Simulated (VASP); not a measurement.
# Lattice of YZn across functionals and dispersion corrections, part 2 of 3

Aim: relax YZn at several levels and hold each cell against experiment. LASPH is on for some levels and off for others; the table marks which. The start is a cell from a database of measured crystal structures.

VASP 6.6.1, plane waves and PAW; the level of theory is named at each step.

Still holding for the runs below: This run has no spin polarisation. Its electron count is odd, so without a moment it is a metal by construction. The k-mesh is coarse for a metal.

So far. Step 2 (Relaxation with PBEsol): It ends with forces that vanish by symmetry and a pressure of 0.03 GPa. The volume lies -4.0 % from that of the database's start, which holds the thermal and zero-point expansion of its experiment. The conventional cell has a = 3.522 Å.

The database entry behind the starting cell differs from later determinations by our own check (rounded, about 0.2 % short), so it need not match the best structure at ambient conditions.

### 3. Relaxation with LDA

This step: LDA; plane waves and PAW (Y_sv, Zn) (VASP 6.6.1).

LDA, the lowest rung, knows the local density alone.

INCAR

```
SYSTEM = YZn
PREC = Accurate
ENCUT = 520
EDIFF = 1E-06
NELM = 100
ISMEAR = -1
SIGMA = 0.05
LREAL = .FALSE.
ALGO = Normal
GGA = CA
NBANDS = 17
LORBIT = 11
LWAVE = .FALSE.
LCHARG = .FALSE.
KPAR = 2
IBRION = 2
NSW = 60
ISIF = 3
EDIFFG = -0.01
```

POSCAR

```
YZn
1.0
    3.5700000000      0.0000000000      0.0000000000
    0.0000000000      3.5700000000      0.0000000000
    0.0000000000      0.0000000000      3.5700000000
Y Zn
1 1
Direct
    0.0000000000      0.0000000000      0.0000000000
    0.5000000000      0.5000000000      0.5000000000
```

KPOINTS

```
Automatic mesh
0
Gamma
6 6 6
0 0 0
```

Potentials, in the order of the species: Y_sv and Zn (PBE family, release 64).

Run with:

```sh
$ mpirun -np 2 vasp_std
```

The log of the run:

```text
[banner, memory and clock lines left out]
running    2 mpi-ranks, on    1 nodes
 distrk:  each k-point on    1 cores,    2 groups
 distr:  one band on    1 cores,    1 groups

 POSCAR found type information on POSCAR Y Zn
 POSCAR found :  2 types and       2 ions
 [... a notice as in an earlier step ...]

 LDA part: xc-table for (Slater(with rela. corr.)+CA(PZ))
 , standard interpolation
 POSCAR, INCAR and KPOINTS ok, starting setup
 FFT: planning ... GRIDC
 FFT: planning ... GRID_SOFT
 FFT: planning ... GRID
 WAVECAR not read
 entering main loop
       N       E                     dE             d eps       ncg     rms          rms(c)
DAV:   1     0.107549026075E+03    0.10755E+03   -0.11535E+04   680   0.157E+03
DAV:   2    -0.533069511819E+01   -0.11288E+03   -0.11017E+03   762   0.315E+02
DAV:   3    -0.100607038843E+02   -0.47300E+01   -0.46761E+01   847   0.626E+01
DAV:   4    -0.101733113316E+02   -0.11261E+00   -0.11230E+00   941   0.744E+00
DAV:   5    -0.101743599880E+02   -0.10487E-02   -0.10481E-02   864   0.662E-01    0.292E+01
DAV:   6    -0.966665940730E+01    0.50770E+00   -0.14749E+00   851   0.165E+01    0.174E+01
DAV:   7    -0.960642982933E+01    0.60230E-01   -0.72131E-01   944   0.710E+00    0.391E+00
DAV:   8    -0.958812761875E+01    0.18302E-01   -0.12203E-01   841   0.426E+00    0.825E-01
DAV:   9    -0.958420216926E+01    0.39254E-02   -0.31275E-02   761   0.135E+00    0.156E-01
DAV:  10    -0.958411238372E+01    0.89786E-04   -0.20658E-03   793   0.309E-01    0.452E-02
DAV:  11    -0.958410468084E+01    0.77029E-05   -0.11283E-04   973   0.997E-02    0.234E-02
DAV:  12    -0.958410520991E+01   -0.52908E-06   -0.36130E-06   766   0.147E-02
   1 F= -.95841052E+01 E0= -.95755756E+01  d E =-.958411E+01
 curvature:   0.00 expect dE= 0.000E+00 dE for cont linesearch  0.000E+00
 trial: gam= 0.00000 g(F)=  0.000E+00 g(S)=  0.138E+00 ort = 0.000E+00 (trialstep = 0.100E+01)
 search vector abs. value=  0.138E+00
 bond charge predicted
       N       E                     dE             d eps       ncg     rms          rms(c)
DAV:   1    -0.127798827481E+02   -0.31958E+01   -0.40822E+01   919   0.692E+01    0.148E+01
DAV:   2    -0.103186707827E+02    0.24612E+01   -0.20379E+01   705   0.835E+01    0.520E+00
DAV:   3    -0.967194427636E+01    0.64673E+00   -0.28937E+00   856   0.208E+01    0.230E+00
DAV:   4    -0.962089725016E+01    0.51047E-01   -0.38913E-01  1019   0.375E+00    0.166E+00
DAV:   5    -0.962592701722E+01   -0.50298E-02   -0.40637E-02   901   0.250E+00    0.852E-01
DAV:   6    -0.963406117307E+01   -0.81342E-02   -0.26929E-02  1096   0.980E-01    0.228E-01
DAV:   7    -0.963426362614E+01   -0.20245E-03   -0.63160E-04   734   0.183E-01    0.138E-01
DAV:   8    -0.963444695555E+01   -0.18333E-03   -0.50455E-04   935   0.246E-01    0.228E-02
DAV:   9    -0.963445081777E+01   -0.38622E-05   -0.57611E-05   853   0.435E-02    0.143E-02
DAV:  10    -0.963445003395E+01    0.78381E-06   -0.16858E-06   626   0.117E-02
   2 F= -.96344500E+01 E0= -.96249521E+01  d E =-.503448E-01
 trial-energy change:   -0.050345  1 .order   -0.046830   -0.138277    0.044616
 step:   0.7761(harm=  0.7561)  dis= 0.00000  next Energy=    -9.639406 (dE=-0.553E-01)
 bond charge predicted
       N       E                     dE             d eps       ncg     rms          rms(c)
DAV:   1    -0.978625086170E+01   -0.15180E+00   -0.21152E+00   965   0.177E+01    0.302E+00
DAV:   2    -0.965513263006E+01    0.13112E+00   -0.48467E-01   729   0.934E+00    0.101E+00
DAV:   3    -0.963881399810E+01    0.16319E-01   -0.85569E-02  1034   0.211E+00    0.488E-01
DAV:   4    -0.963851089905E+01    0.30310E-03   -0.57501E-03  1111   0.583E-01    0.339E-01
DAV:   5    -0.963951346387E+01   -0.10026E-02   -0.28897E-03  1017   0.350E-01    0.102E-01
DAV:   6    -0.963961143277E+01   -0.97969E-04   -0.44953E-04  1094   0.182E-01    0.290E-02
DAV:   7    -0.963960710212E+01    0.43306E-05   -0.36721E-05   830   0.595E-02    0.737E-03
DAV:   8    -0.963960669372E+01    0.40840E-06   -0.15727E-06   561   0.120E-02
   3 F= -.96396067E+01 E0= -.96303654E+01  d E =-.555015E-01
 curvature:  -0.38 expect dE=-0.114E-06 dE for cont linesearch -0.114E-06
 trial: gam= 0.00000 g(F)=  0.544E-64 g(S)=  0.303E-06 ort =-0.205E-03 (trialstep = 0.955E+00)
 search vector abs. value=  0.304E-06
 reached required accuracy - stopping structural energy minimisation
```

Wall time 16 s (2 MPI ranks of Intel Xeon Platinum 8259CL at 2.50GHz (Skylake/Cascade Lake), shared host); peak memory 0.31 GiB.

Parts of OUTCAR (step 3):

```text
The static configuration has the point symmetry O_h .

 Found     20 irreducible k-points:

   NELECT =      23.0000    total number of electrons

 E-fermi :   3.3559

 k-point     1 :       0.0000    0.0000    0.0000
  band No.  band energies     occupation
    ...
      8      -3.7534      2.00000
      9      -3.7534      2.00000
     10      -3.7534      2.00000
     11       3.2177      1.88142
     12       3.2177      1.88142
     13       7.9081      0.00000
     14       7.9081      0.00000
     15       7.9081      0.00000
     16       8.3124      0.00000
     17       8.3124      0.00000

 k-point     2 :       0.1667    0.0000    0.0000
  band No.  band energies     occupation
    ...
      8      -3.7613      2.00000
      9      -3.7472      2.00000
     10      -3.5544      2.00000
     11       3.0668      1.99386
     12       3.3160      1.37967
     13       6.3594      0.00000
     14       6.3594      0.00000
     15       7.4207      0.00000
     16       7.9393      0.00000
     17      10.1359      0.00000

  Total        0.0020477      0.0020477      0.0020477     -0.0000000     -0.0000000      0.0000000
  in kB        0.0780075      0.0780075      0.0780075     -0.0000000     -0.0000000      0.0000000
  external PRESSURE =       0.0780075 kB  Pullay stress =       0.0000000 kB

  energy-cutoff  :      520.00
  volume of cell :       42.06
      direct lattice vectors                 reciprocal lattice vectors
     3.477616565 -0.000000000 -0.000000000     0.287553266  0.000000000 -0.000000000
    -0.000000000  3.477616565  0.000000000     0.000000000  0.287553266  0.000000000
     0.000000000 -0.000000000  3.477616565     0.000000000 -0.000000000  0.287553266

 POSITION                                       TOTAL-FORCE (eV/Angst)
 -----------------------------------------------------------------------------------
      0.00000      0.00000      0.00000         0.000000      0.000000      0.000000
      1.73881      1.73881      1.73881        -0.000000     -0.000000      0.000000
 -----------------------------------------------------------------------------------
    total drift:                                0.000000      0.000000      0.000000

  FREE ENERGIE OF THE ION-ELECTRON SYSTEM (eV)
  ---------------------------------------------------
  free  energy   TOTEN  =        -9.6396066937 eV

  energy  without entropy=       -9.6211241700  energy(sigma->0) =       -9.63036543

 total charge
# of ion       s       p       d       f       tot
--------------------------------------------------
    1        2.242   6.353   1.038   0.022   9.655
    2        0.707   0.465   9.691   0.000  10.863
--------------------------------------------------
tot          2.949   6.818  10.729   0.022  20.518

[... 8 parts as in an earlier step ...]

[... 5 further parts left out ...]
```

The PAW data sets were made with PBE, though LDA sets exist; this is a small mismatch.

The steps of the relaxation:

```csv
step,energy less that of the first step (eV),largest force (eV/Å),pressure (GPa),volume (Å³)
1,0.0000,0.0000,-4.87,45.50
2,-0.0503,0.0000,1.74,41.10
3,-0.0555,0.0000,0.01,42.06
```

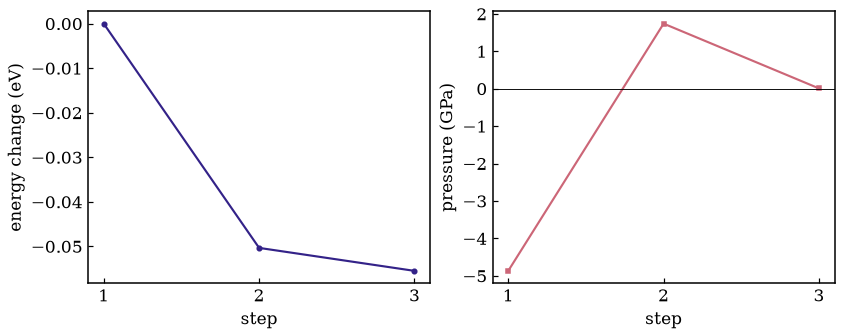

Energy and pressure along the relaxation.

| conventional cell, symmetrised | before | after | change |
| --- | --- | --- | --- |
| a (Å) | 3.570 | 3.478 | -2.6 % |
| b (Å) | 3.570 | 3.478 | -2.6 % |
| c (Å) | 3.570 | 3.478 | -2.6 % |
| volume (Å³/atom) | 22.75 | 21.03 | -7.6 % |

Final coordinates:

```xyz
2
Lattice="3.4776 0.0000 0.0000 0.0000 3.4776 0.0000 0.0000 0.0000 3.4776" Properties=species:S:1:pos:R:3 pbc="T T T"
Y     0.0000    0.0000    0.0000
Zn    1.7388    1.7388    1.7388
```

Numbers from this step:

* free energy (TOTEN): -9.640 eV
* energy at zero smearing: -9.630 eV
* Fermi energy: 3.356 eV
* pressure: 0.007801 GPa
* SCF cycles over all ionic steps: 30

It ends at 21.03 Å³/atom, -7.6 % from the start, with 0.01 GPa left. The conventional cell has a = 3.478 Å.

### 4. Relaxation with PBE

This step: PBE; plane waves and PAW (Y_sv, Zn) (VASP 6.6.1).

PBE, the usual starting point, adds the gradient of the density.

INCAR: that of step 3 with these lines changed.

```diff
@@ -9,3 +9,3 @@
 ALGO = Normal
-GGA = CA
+GGA = PE
 NBANDS = 17
```

POSCAR is that of step 3.

KPOINTS is that of step 3.

Run with:

```sh
$ mpirun -np 2 vasp_std
```

The log of the run:

```text
[banner, memory and clock lines left out]
running    2 mpi-ranks, on    1 nodes
[...]
LDA part: xc-table for (Slater+PW92), standard interpolation
 POSCAR, INCAR and KPOINTS ok, starting setup
[...]
entering main loop
       N       E                     dE             d eps       ncg     rms          rms(c)
DAV:   1     0.108684124819E+03    0.10868E+03   -0.11565E+04   680   0.157E+03
DAV:   2    -0.391356372875E+01   -0.11260E+03   -0.10989E+03   762   0.316E+02
DAV:   3    -0.861821450473E+01   -0.47047E+01   -0.46503E+01   855   0.623E+01
DAV:   4    -0.872682666695E+01   -0.10861E+00   -0.10830E+00   942   0.730E+00
[...]
DAV:  11    -0.830099411726E+01   -0.86511E-05   -0.82768E-05   967   0.745E-02    0.137E-02
DAV:  12    -0.830099553412E+01   -0.14169E-05   -0.32798E-06   735   0.147E-02    0.193E-02
DAV:  13    -0.830099471131E+01    0.82280E-06   -0.18223E-06   575   0.951E-03
   1 F= -.83009947E+01 E0= -.82929348E+01  d E =-.830099E+01
[...]
DAV:   6    -0.830149834117E+01   -0.17416E-04   -0.72337E-05  1164   0.633E-02    0.125E-02
DAV:   7    -0.830149757859E+01    0.76258E-06   -0.44051E-06   698   0.206E-02
   2 F= -.83014976E+01 E0= -.82934447E+01  d E =-.502867E-03
 trial-energy change:   -0.000503  1 .order   -0.000535   -0.001405    0.000335
 step:   0.7891(harm=  0.8076)  dis= 0.00000  next Energy=    -8.301533 (dE=-0.538E-03)
[...]
N       E                     dE             d eps       ncg     rms          rms(c)
DAV:   1    -0.830275645825E+01   -0.12581E-02   -0.17701E-02   934   0.154E+00    0.265E-01
DAV:   2    -0.830168109587E+01    0.10754E-02   -0.45522E-03   707   0.928E-01    0.928E-02
DAV:   3    -0.830153298827E+01    0.14811E-03   -0.69976E-04  1051   0.220E-01    0.570E-02
DAV:   4    -0.830152697038E+01    0.60179E-05   -0.60004E-05  1175   0.539E-02    0.370E-02
DAV:   5    -0.830153705864E+01   -0.10088E-04   -0.19544E-05  1104   0.256E-02    0.103E-02
DAV:   6    -0.830153940883E+01   -0.23502E-05   -0.34499E-06   939   0.120E-02    0.280E-03
DAV:   7    -0.830153943468E+01   -0.25852E-07   -0.21031E-07   354   0.352E-03
   3 F= -.83015394E+01 E0= -.82934860E+01  d E =-.544723E-03
[...]
reached required accuracy - stopping structural energy minimisation
```

Run time: 16 s. Hardware: 2 MPI ranks; peak memory 0.33 GiB.

From OUTCAR (step 4):

```text
  Total        0.0008402      0.0008402      0.0008402     -0.0000000      0.0000000     -0.0000000
  in kB        0.0293512      0.0293512      0.0293512     -0.0000000      0.0000000     -0.0000000
  external PRESSURE =       0.0293512 kB  Pullay stress =       0.0000000 kB

 POSITION                                       TOTAL-FORCE (eV/Angst)
 -----------------------------------------------------------------------------------
      0.00000      0.00000      0.00000        -0.000000      0.000000      0.000000
      1.78973      1.78973      1.78973         0.000000     -0.000000      0.000000
 -----------------------------------------------------------------------------------
    total drift:                                0.000000      0.000000      0.000000

  FREE ENERGIE OF THE ION-ELECTRON SYSTEM (eV)
  ---------------------------------------------------
  free  energy   TOTEN  =        -8.3015394347 eV

  energy  without entropy=       -8.2854326613  energy(sigma->0) =       -8.29348605

[... 2 parts as in an earlier step ...]

[... 2 further parts left out ...]
[key lines of the parts left out:]
E-fermi :   3.1818
```

The steps of the relaxation:

```csv
step,energy less that of the first step (eV),largest force (eV/Å),pressure (GPa),volume (Å³)
1,0.0000,0.0000,0.49,45.50
2,-0.0005,0.0000,-0.12,45.96
3,-0.0005,0.0000,0.00,45.86
```

```csv
"conventional cell, symmetrised",before,after,change
a (Å),3.570,3.579,+0.3 %
b (Å),3.570,3.579,+0.3 %
c (Å),3.570,3.579,+0.3 %
volume (Å³/atom),22.75,22.93,+0.8 %
```

The relaxed structure:

```cif
data_structure
_symmetry_space_group_name_H-M 'P 1'
_symmetry_Int_Tables_number 1
_cell_length_a 3.5795
_cell_length_b 3.5795
_cell_length_c 3.5795
_cell_angle_alpha 90.000
_cell_angle_beta 90.000
_cell_angle_gamma 90.000
_cell_volume 45.86
loop_
_atom_site_label
_atom_site_type_symbol
_atom_site_fract_x
_atom_site_fract_y
_atom_site_fract_z
_atom_site_occupancy
Y1 Y 0.00000 0.00000 0.00000 1
Zn2 Zn 0.50000 0.50000 0.50000 1
```

It ends at 22.93 Å³/atom, +0.8 % from the start, with 0.00 GPa left. The conventional cell has a = 3.579 Å.

### 5. Relaxation with r2SCAN

This step: r2SCAN; plane waves and PAW (Y_sv, Zn) (VASP 6.6.1).

r2SCAN adds the kinetic-energy density, costs more than a GGA and is run with LASPH.

INCAR: that of step 4 with these lines changed.

```diff
@@ -9,3 +9,4 @@
 ALGO = Normal
-GGA = PE
+METAGGA = R2SCAN
+LASPH = .TRUE.
 NBANDS = 17
```

POSCAR is that of step 4.

KPOINTS is that of step 4.

Run with:

```sh
$ mpirun -np 2 vasp_std
```

The log of the run:

```text
[banner, memory and clock lines left out]
running    2 mpi-ranks, on    1 nodes
[...]
[... a notice as in an earlier step ...]

 LDA part: xc-table for (None), standard interpolation
 POSCAR, INCAR and KPOINTS ok, starting setup
[...]
entering main loop
       N       E                     dE             d eps       ncg     rms          rms(c)
DAV:   1     0.854137980038E+02    0.85414E+02   -0.11863E+04   680   0.161E+03
DAV:   2    -0.300064820440E+02   -0.11542E+03   -0.11267E+03   770   0.324E+02
DAV:   3    -0.350972651697E+02   -0.50908E+01   -0.50337E+01   848   0.656E+01
DAV:   4    -0.352175371842E+02   -0.12027E+00   -0.11990E+00   933   0.794E+00
[...]
DAV:  11    -0.300102031999E+02    0.44758E-04   -0.19646E-04   880   0.137E-01    0.585E-02
DAV:  12    -0.300102215733E+02   -0.18373E-04   -0.74410E-05   780   0.846E-02    0.150E-02
DAV:  13    -0.300102205992E+02    0.97409E-06   -0.47218E-06   937   0.168E-02
   1 F= -.30010221E+02 E0= -.30001790E+02  d E =-.300102E+02
[...]
DAV:   3    -0.300103377003E+02    0.29682E-03   -0.70005E-04  1020   0.246E-01    0.667E-02
DAV:   4    -0.300102815020E+02    0.56198E-04   -0.15408E-04  1183   0.776E-02    0.419E-02
DAV:   5    -0.300102770646E+02    0.44374E-05   -0.20439E-05   921   0.329E-02    0.127E-02
DAV:   6    -0.300102749375E+02    0.21271E-05   -0.96195E-06  1002   0.146E-02    0.507E-03
DAV:   7    -0.300102756630E+02   -0.72548E-06   -0.25318E-07   387   0.395E-03
   2 F= -.30010276E+02 E0= -.30001846E+02  d E =-.550638E-04
 trial-energy change:   -0.000055  1 .order   -0.000023   -0.000111    0.000064
 step:   0.8048(harm=  0.6333)  dis= 0.00000  next Energy=   -30.010282 (dE=-0.611E-04)
[...]
N       E                     dE             d eps       ncg     rms          rms(c)
DAV:   1    -0.300103557212E+02   -0.80784E-04   -0.10716E-03   749   0.402E-01    0.683E-02
DAV:   2    -0.300102797355E+02    0.75986E-04   -0.28170E-04   756   0.233E-01    0.243E-02
DAV:   3    -0.300102735777E+02    0.61579E-05   -0.25387E-05  1033   0.459E-02    0.128E-02
DAV:   4    -0.300102740622E+02   -0.48450E-06   -0.59071E-06   976   0.150E-02
   3 F= -.30010274E+02 E0= -.30001845E+02  d E =-.534629E-04
[...]
reached required accuracy - stopping structural energy minimisation
```

The job ended after 57 s (2 MPI ranks; peak memory 0.34 GiB; 1.8 min of CPU time).

From OUTCAR (step 5):

```text
  Total       -0.0024378     -0.0024378     -0.0024378     -0.0000000     -0.0000000      0.0000000
  in kB       -0.0860377     -0.0860377     -0.0860377     -0.0000000     -0.0000000      0.0000000
  external PRESSURE =      -0.0860377 kB  Pullay stress =       0.0000000 kB

 POSITION                                       TOTAL-FORCE (eV/Angst)
 -----------------------------------------------------------------------------------
      0.00000      0.00000      0.00000         0.000000      0.000000      0.000000
      1.78365      1.78365      1.78365        -0.000000     -0.000000      0.000000
 -----------------------------------------------------------------------------------
    total drift:                                0.000000      0.000000      0.000000

  FREE ENERGIE OF THE ION-ELECTRON SYSTEM (eV)
  ---------------------------------------------------
  free  energy   TOTEN  =       -30.0102740622 eV

  energy  without entropy=      -29.9934156707  energy(sigma->0) =      -30.00184487

[... 2 parts as in an earlier step ...]

[... 2 further parts left out ...]
[key lines of the parts left out:]
E-fermi :   3.2666
```

Little changed from the start: no atom moved by 0.005 Å and no cell edge by 0.1 %.

It ends at 22.70 Å³/atom, -0.2 % from the start, with -0.01 GPa left. The conventional cell has a = 3.567 Å.

[end of part 2 of 3]

[Lines on the potential files, build, host, timing and source positions are cut from VASP's logs without a mark.]

[Logs are printed without paths, hosts, clocks, repeated set-up lines and the standing remarks that a program may print on its own settings, such as how far it seeks lower states.]

[Hosts, paths, dates, database ids (printed as entryN), source tags and the programs' standing remarks are cut or masked in the printed files.]

[A measured line is paired with the nearest computed mode of its activity, which favours agreement.]

[In band tables of VASP the shares of atoms and orbitals are scaled to a sum of 1 inside the atoms' spheres.]
